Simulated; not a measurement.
# The substitutional impurity Au_Zn in ZnS (F-43m) at charge +1, part 2 of 2

Aim: the structure, spin and electronic states of Au_Zn in ZnS (F-43m) with charge +1. The model is a cell of 54 host atoms with 1 Zn taken out and 1 Au put in.

Plane-wave PAW DFT, r2SCAN; relaxation and single points of a defect supercell at fixed charge in a uniform background.

So far: Starting point; Geometry, r2SCAN.

**2. Geometry, r2SCAN (continued)**

Level of this step: plane-wave PAW DFT, r2SCAN; relaxation of all atoms of a defect supercell at fixed charge in a uniform background; PAW set soft_1.

The steps of the relaxation:

```tsv
step	energy less that of the first step (eV)	largest force component (eV/Å)
1	0.0000	1.5904
2	-0.6782	0.4968
3	-0.8009	0.3110
4	-0.8348	0.0935
5	-0.8387	0.0402
6	-0.8388	0.0368
7	-0.8396	0.0090
```

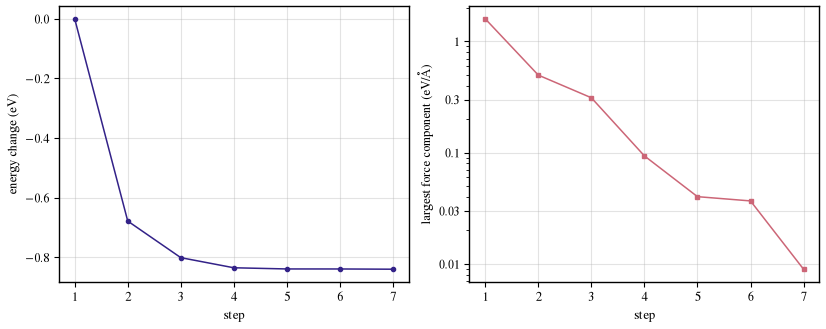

Energy and largest force along the relaxation.

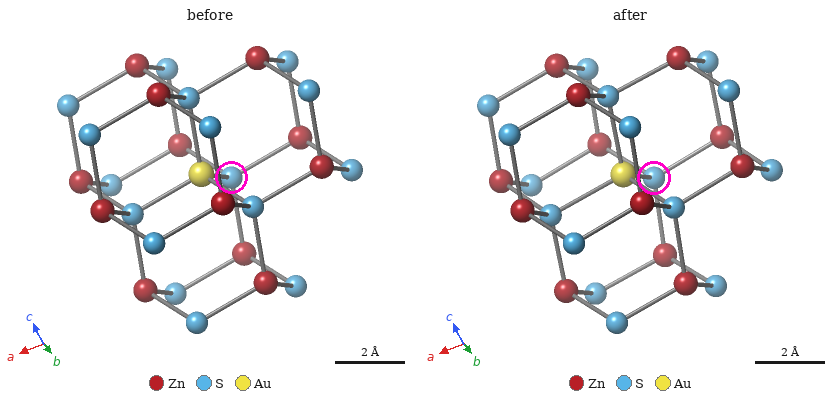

Before and after: the atoms that start within 5 Å of the centre. S22, which moves most, is ringed if it is among them.

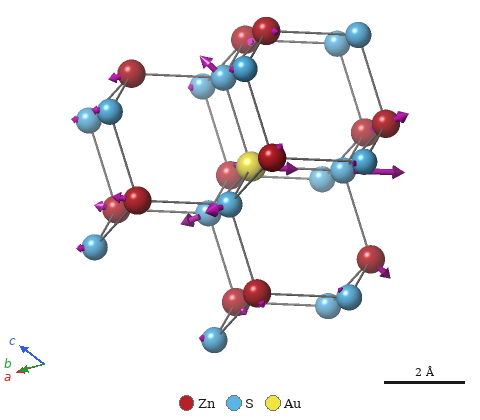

Displacements in the relaxation from the typed sites near the centre, exaggerated, the mean shift taken out; the longest in the cell stands for 0.19 Å.

The atoms that moved most (Å, from the sites as typed, ahead of the random displacement, the mean shift of all atoms taken out):

```tsv
atom	dx	dy	dz	length
S22	-0.109	-0.106	-0.110	0.188
Au47	-0.075	-0.077	-0.073	0.130
S28	0.059	-0.004	0.060	0.084
S40	-0.006	0.056	0.058	0.081
S24	0.057	0.056	-0.007	0.081
Zn41	-0.045	0.010	-0.045	0.064
Zn29	0.008	-0.041	-0.043	0.060
Zn45	-0.042	-0.040	0.006	0.058
```

The largest force component ends at 0.0090 eV/Å, within the tolerance of 0.02 eV/Å. The energy fell by 0.84 eV, counted from the randomly displaced start.

Neighbours of Au47 at the end:

```tsv
atom	distance (Å)
S22	2.392
S28	2.452
S40	2.453
S24	2.455
Zn45	3.763
Zn29	3.765
Zn41	3.772
Zn35	3.819
Zn51	3.820
Zn9	3.821
Zn25	3.824
Zn5	3.824
Zn37	3.825
```

**3. Levels and charges at this geometry**

The relaxed structure is kept and the sampling changed to a 2×2×2 shifted mesh. This run also reports how far each state near the gap is spread, and the spin density at the nuclei.

The sampling is now a 2×2×2 shifted mesh.

Input file qp1_M2.point/input.yaml:

```yaml
crystal:
  checkpoint: "../qp1_M2.relax.run"
  host: checkpoint
total_charge: 1
basis:
  ecutwfc: 500
  xc_grid: 2
hamiltonian:
  xc: r2scan
  pseudopotentials: { kind: paw, paw: { folder: soft_1 } }
kpoints:
  mp_grid: { grid: [2, 2, 2], shift: [0.5, 0.5, 0.5] }
magnetization:
  spin_polarized: true
  initial_magnetization: 2
  spin_locking: { lock_magnetization: hard }
scf:
  occupations: { method: fermi_dirac, width: 0.01 }
  max_iter: 60
output:
  forces: true
  eigenvalues: true
  charged_corrections:
    epsilon: 6.09
    static_epsilon: 9.21
    defect_position: [0.666667, 0.333333, 0.666667]
  eigenstates: { localisation: true }
  populations: true
  efg: {}
checkpoint:
  read: "../qp1_M2.relax.run"
  write: "../qp1_M2.point.run"
  compress: false
  write_wavefunctions: false
  write_every: 100000
```

Launch:

```
dft run input.yaml --threads 4 --pin off --max-ram 15073MiB --backend cpu --events-out ev --progress --plain --runs-dir out
```

Numbers of over 12 decimals in the logs are rounded to 6 here.

The log of the run:

```text
[...]
crystal.checkpoint: the structure is that of <dir>, a `relax` run, at its step 7: its result, under r2scan at a charge of 1 e; 54 atoms read, 0 with a starting moment; crystal.structure_sha256 for this input is
Au: output.efg is read without spin–orbit coupling, which moves field gradients at and beside such atoms by some per cent and up to a factor of two; PAW files take it under magnetization.noncollinear and magnetization.spin_orbit
[...]
Crystal: 54 atoms, lattice volume = 1057.178 Å³
Basis set: ecut = 500 eV, 26813 PW (Γ), exchange–correlation on 180×180×180 points (8 copies of the dense FFT grid, shifted against one another)
Bands: 301, of which v1, the nominal top of the filled ones, is band 246 counted from 1 (245 counted from 0)
Symmetry: 1 space group operations
[...]
k-points: 4 of 8 (time reversal used)
[...]
Stability of the state it starts from, as read at its close in the collinear treatment: not read, because the mixer in use, unlike msr1, does not test its closes by its own steps (another_mixer); its run was given moments
Starting moments: Σ|m| = 2 μB on 54 of 54 sites; this step starts from the density that it was given
[...]
SCF iter  14: F=-124145.433914 eV  HF=-124145.433914 eV  |F-HF|=2.24e-9  |Δ(HF+E_count)|=  4.07e-10  Δρ=6.78e-7 (↑6.78e-7 ↓6.71e-7)  dr2=1.65e-8  dr2_τ=1.44e-10  dr2_m=3.35e-10  M=2.000 μB ∫|m|=2.131 μB  ethr=7.87e-12  ⟨swp⟩=3.0  Hψ=6360  notcnv=0
SCF 1 converged in 14 iterations: F = -124145.433914 eV  dr2 = 1.65e-8
[...]
this state was not tested for a lower state beside it, because the mixer in use, unlike msr1, does not test its closes by its own steps (another_mixer; see scf.mixing.algorithm and scf.lower_state_search)
SCF converged after 14 iterations
Magnetization: 2.0000 μB (247.0000 up, 245.0000 down)
Absolute magnetization: 2.1382 μB (∫|ρ↑−ρ↓|, with the PAW one-centre terms)
[...]
Per-site moments (μB) at R_I (Å): [(0.00069492, 0.961019), (0.042924, 0.962907), (0.000769545, 0.957951), [... 51 left out ...]
Free energy (F): -124145.433914 eV
[...]
Internal energy: -124145.433865 eV  (E = F + TS)
E sigma→0 (E₀):  -124145.433890 eV
Entropy (-TS):   -0.000049 eV (-0.001 meV/atom)
Fermi energy:    5.817549 (↑ 7.351404, ↓ 5.743715) eV
[...]
--- Forces (eV/Å), atoms counted from 1 ---
  atom   1  Zn     0.00328341     0.01160327     0.00305997
  atom   2  S     -0.01103751     0.01388183    -0.01100430
  [... 6 atoms left out ...]
  atom   9  Zn     0.05608944     0.09032031     0.04674758
  [... 12 atoms left out ...]
  atom  22  S      0.04413730     0.05090953     0.04211030
  [... 1 atom left out ...]
  atom  24  S     -0.09644779    -0.09189086    -0.26630785
  atom  25  Zn     0.04698579     0.08762372     0.05812561
  [... 2 atoms left out ...]
  atom  28  S     -0.09166240    -0.27373405    -0.08976851
  [... 6 atoms left out ...]
  atom  35  Zn     0.04525923     0.05879364     0.09037995
  [... 1 atom left out ...]
  atom  37  Zn     0.09286588     0.04142992     0.05873416
  [... 2 atoms left out ...]
  atom  40  S     -0.26968513    -0.09149089    -0.09609430
  [... 6 atoms left out ...]
  atom  47  Au     0.14227783     0.14602158     0.13918382
  [... 3 atoms left out ...]
  atom  51  Zn     0.09001975     0.06140431     0.04211933
  [... 3 atoms left out ...]
  max |Σ_I F_I| component: 1.19e-3 eV/Å
--- PAW observables at the nuclei: V_zz in 10²¹ V/m², potentials from the cell's mean, atoms counted from 1 ---
  [... 16 lines on atoms farther from the defect left out ...]
  atom   9  Zn V_zz =    +1.458655   η = 0.5403   by run symmetry: allowed
            electrostatic potential = -3942.560620 V   contact ρ = 169878.547764 e/Å³   contact ρ_s (e/Å³): all electrons -0.259766, valence -0.253313
  [... 24 lines on atoms farther from the defect left out ...]
  atom  22  S  V_zz =    +6.076094   η = 0.0034   by run symmetry: allowed
[...]
atom  24  S  V_zz =    +5.927441   η = 0.1302   by run symmetry: allowed
[...]
atom  25  Zn V_zz =    +1.445324   η = 0.5361   by run symmetry: allowed
[...]
atom  28  S  V_zz =    +5.852851   η = 0.1350   by run symmetry: allowed
[...]
atom  35  Zn V_zz =    +1.451652   η = 0.5331   by run symmetry: allowed
[...]
atom  37  Zn V_zz =    +1.476253   η = 0.5315   by run symmetry: allowed
[...]
atom  40  S  V_zz =    +5.903809   η = 0.1312   by run symmetry: allowed
[...]
atom  47  Au V_zz =    -5.962497   η = 0.0822   by run symmetry: allowed
[...]
atom  51  Zn V_zz =    +1.463822   η = 0.5180   by run symmetry: allowed
[...]
--- Charged-cell corrections in eV (Makov–Payne, q = +1.000 e, ε = 6.090 of the electrons, 9.210 with the ions) ---
[...]
E_corr1          = +0.335193  (monopole, q²α_M/2εL)
  F Makov-Payne    = n/a  (the rows are of the electrons' constant alone; dft place-levels tells what screens the charge)
[...]
--- Band table (eV; the first three rows and the last of 8) ---
[...]
[... further k-points left out ...]
--- Löwdin populations: 54 sites ---
  site symbol       q [e]    m [muB]
     0     Zn     10.6702     0.0001
     1      S      7.0967     0.0623
  [... 6 atoms left out ...]
     8     Zn     10.6695     0.0004
  [... 12 atoms left out ...]
    21      S      6.9060     0.2448
  [... 1 atom left out ...]
    23      S      6.9171     0.2779
    24     Zn     10.6695     0.0004
  [... 2 atoms left out ...]
    27      S      6.9176     0.2754
  [... 6 atoms left out ...]
    34     Zn     10.6695     0.0004
  [... 1 atom left out ...]
    36     Zn     10.6695     0.0004
  [... 2 atoms left out ...]
    39      S      6.9173     0.2771
  [... 6 atoms left out ...]
    46     Au     18.2826     0.3461
  [... 3 atoms left out ...]
    50     Zn     10.6696     0.0004
  [... 3 atoms left out ...]
  spilling = 0.010337 (of n_electrons = 492.000000)
```

Wall time 8.3 min (4 threads of Arm Neoverse V1, shared host); peak memory 8.2 GiB.

Under r2SCAN at a 2×2×2 shifted mesh the largest force component on this structure is 0.27 eV/Å, so it isn't at rest in these settings.

From eigenstates.tsv, first k-point; energies on the run's zero. The participation number counts the atoms that a state is spread over, of 54; bands count from 0.

```tsv
spin	band	energy (eV)	occupation	participation	largest share on	share
down	239	5.157	1.00	33.3	S14	0.06
down	240	5.247	1.00	35.8	S44	0.05
down	241	5.247	1.00	35.8	S54	0.06
down	242	5.539	1.00	32.3	Au47	0.05
down	243	5.539	1.00	32.2	Au47	0.05
down	244	5.676	1.00	7.7	Au47	0.26
down	245	6.101	0.00	9.3	Au47	0.21
down	246	6.103	0.00	9.3	Au47	0.21
down	247	8.922	0.00	53.1	Au47	0.03
down	248	9.675	0.00	50.1	Zn15	0.03
down	249	9.821	0.00	50.7	Zn13	0.03
up	241	5.190	1.00	35.3	S54	0.05
up	242	5.382	1.00	13.2	Au47	0.18
up	243	5.421	1.00	26.1	Au47	0.09
up	244	5.422	1.00	26.2	S28	0.09
up	245	5.815	1.00	23.0	Au47	0.10
up	246	5.817	1.00	22.8	S28	0.11
up	247	8.879	0.00	51.8	Au47	0.04
up	248	9.644	0.00	49.4	Au47	0.04
up	249	9.778	0.00	47.6	Au47	0.05
up	250	9.958	0.00	35.5	Zn21	0.08
up	251	10.024	0.00	48.5	Zn27	0.04
```

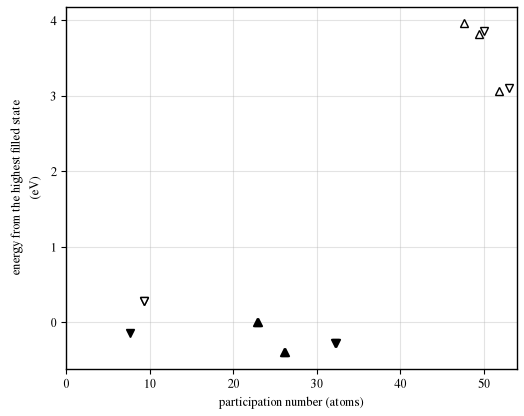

States next to the filling edge at the first k-point: energy against spread. Filled marks are occupied, open marks empty; triangles up and down are the spins.

Under r2SCAN at the first k-point of a 2×2×2 shifted mesh, the highest filled state is spin up, spread over 23 of 54 atoms, and the lowest empty one, 0.28 eV above it, is spin down, spread over 9 of 54 atoms.

Löwdin populations of the atoms near the centre, and their excess over far atoms of the same element, which can also hold differences between inequivalent host sites (the log counts sites from 0):

```tsv
atom	distance from the centre (Å)	electrons	excess
Au47	0.13	18.283	-
S28	2.40	6.918	-0.191
S24	2.41	6.917	-0.192
S40	2.41	6.917	-0.191
S22	2.52	6.906	-0.203
Zn35	3.81	10.670	-0.001
Zn51	3.82	10.670	-0.001
Zn25	3.82	10.669	-0.001
```

The largest moments in the atoms' spheres: Au47 0.35, S24 0.17, S40 0.17, S28 0.17, S22 0.15, S2 0.04 μB.

Isotropic hyperfine couplings from the contact spin densities (Fermi contact term with core polarisation, no dipolar part), the largest:

```tsv
atom	isotope	distance from the centre (Å)	contact spin density (e/Å³)	A (MHz)
Au47	197Au	0.13	-9.12	-52.6
S24	33S	2.41	0.570	14.5
S40	33S	2.41	0.567	14.4
S28	33S	2.40	0.561	14.3
S22	33S	2.52	0.419	10.7
Zn25	67Zn	3.82	-0.261	-5.4
Zn9	67Zn	3.82	-0.260	-5.4
Zn37	67Zn	3.82	-0.260	-5.4
Zn5	67Zn	3.83	-0.259	-5.4
Zn51	67Zn	3.82	-0.258	-5.4
```

From the caveats of place-levels on the r2SCAN run of this state at a 2×2×2 shifted mesh, each cut to its opening words:

- charge +1 (2 μB): its alignment with the host at atomic sites is doubtful: the mean over the far sites moves by -0.1048 eV from their farther parts to their nearer, more than [...]
- charge +1 (2 μB): flagged: stability check not made

**4. Outcome**

```yaml
charge: +1
total_moment: 2.00 μB, locked in the input
energy_gained_in_the_first_finished_relaxation_of_this_state_as_set_up: 0.84 eV, from the randomly displaced start
largest_displacement_from_the_ideal_sites: 0.19 Å
neighbours_of_au47: S 2.39, S 2.45, S 2.45, S 2.45, Zn 3.76, Zn 3.77, Zn 3.77, Zn 3.82, Zn 3.82, Zn 3.82, Zn 3.82, Zn 3.82 Å
correction_by_place_levels_image_charge_and_alignment_r2scan: 0.31 eV
move_of_au47_off_its_site: 0.13 Å
highest_filled_state_at_the_first_k_point: spin up, spread over 23 of 54 atoms
lowest_empty_state_at_the_first_k_point: 0.28 eV above it, spin down, spread over 9 of 54 atoms
largest_moment_in_an_atom_s_sphere: 0.35 μB on Au47
```

**Reading.** At charge +1 the cell relaxes by 0.84 eV from its start (a figure that depends in part on that start) in its first finished relaxation; after the last one (r2SCAN) atoms stand up to 0.19 Å from the ideal sites; at the first k-point the highest filled state is spread over 23 of 54 atoms and the lowest empty one lies 0.28 eV above it. place-levels (r2SCAN) holds charge +1 at 0 μB (lowest) and 2 μB (0.02 eV over the lowest), and puts (+1/0) at 0.06 eV above the valence top, with a gap of 2.70 eV. The energy fell by 0.840 eV from the randomly displaced start; against the sites as typed, S22 ends farthest off, by 0.19 Å, once the mean shift is taken out. Keep in mind: r2SCAN makes the gap too small and tends to spread out bound carriers; spin–orbit coupling, which can matter with heavy atoms, is left out; force components of up to 0.27 eV/Å remain in a run at the final settings.

[Logs are printed without paths, hosts, clocks, repeated set-up lines and the standing remarks that a program may print on its own settings, such as how far it seeks lower states.]

[Hosts, paths, dates, database ids (printed as entryN), source tags and the programs' standing remarks are cut or masked in the printed files.]

[A defect's name tells the site on which it was built; relaxed atoms can leave that site.]

[For some hosts the program warned that the k-mesh of the response run may be too coarse for force constants and the static dielectric constant; such warnings are not shown here.]
